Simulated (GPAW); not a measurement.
# GeS: near-edge structure at the S K edge

GeS in the orthorhombic space group Pnma, with a = 10.481 Å, b = 3.646 Å and c = 4.299 Å. The absorbing S atom has three Ge at 2.44 Å as nearest neighbours. The S K edge was computed with PBE in GPAW, from dipole transitions into the empty bands. One of the 16 atoms of the repeated cell carries a full core hole. Each line is drawn as a Gaussian of 0.9 eV full width that widens to 3.5 eV at 25 eV.

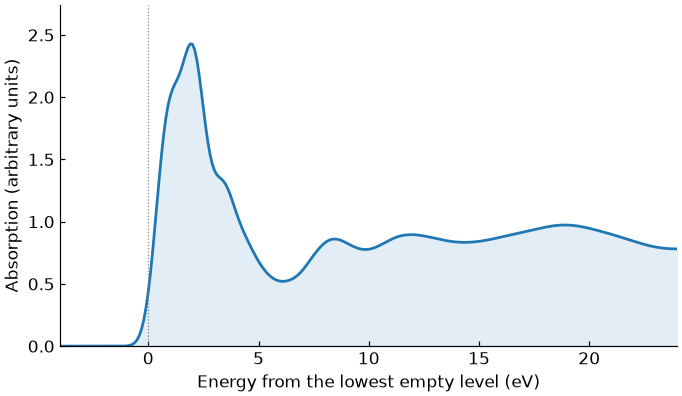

**At what energy does the curve first reach half of its greatest height?** At about 0.4 eV.

**Which states does this edge probe?** A K edge shows transitions from the 1s level into empty p states on the absorbing atom.

**Where does the second highest maximum lie, and how high is it beside the highest?** At 18.9 eV, with 40 % of the height.

**At what energy does the absorption peak in the range shown?** 1.9 eV above the lowest empty level.

With holes 5.6 Å apart the shape may not be converged with the size of the cell.

Wall times of the underlying runs (GPAW, PBE, GeS, cutoff 430 eV), all on 4 MPI ranks of Arm Neoverse V2, shared host:

| run | atoms | k-mesh | spectrum's k-mesh | empty bands | core hole | wall time |
| --- | --- | --- | --- | --- | --- | --- |
| SCF | 8 | 3×7×6 | – | – | – | 30 s |
| core-level spectrum | 16 | 3×3×2 | 5×5×3 | 198 | FCH | 6.4 min |
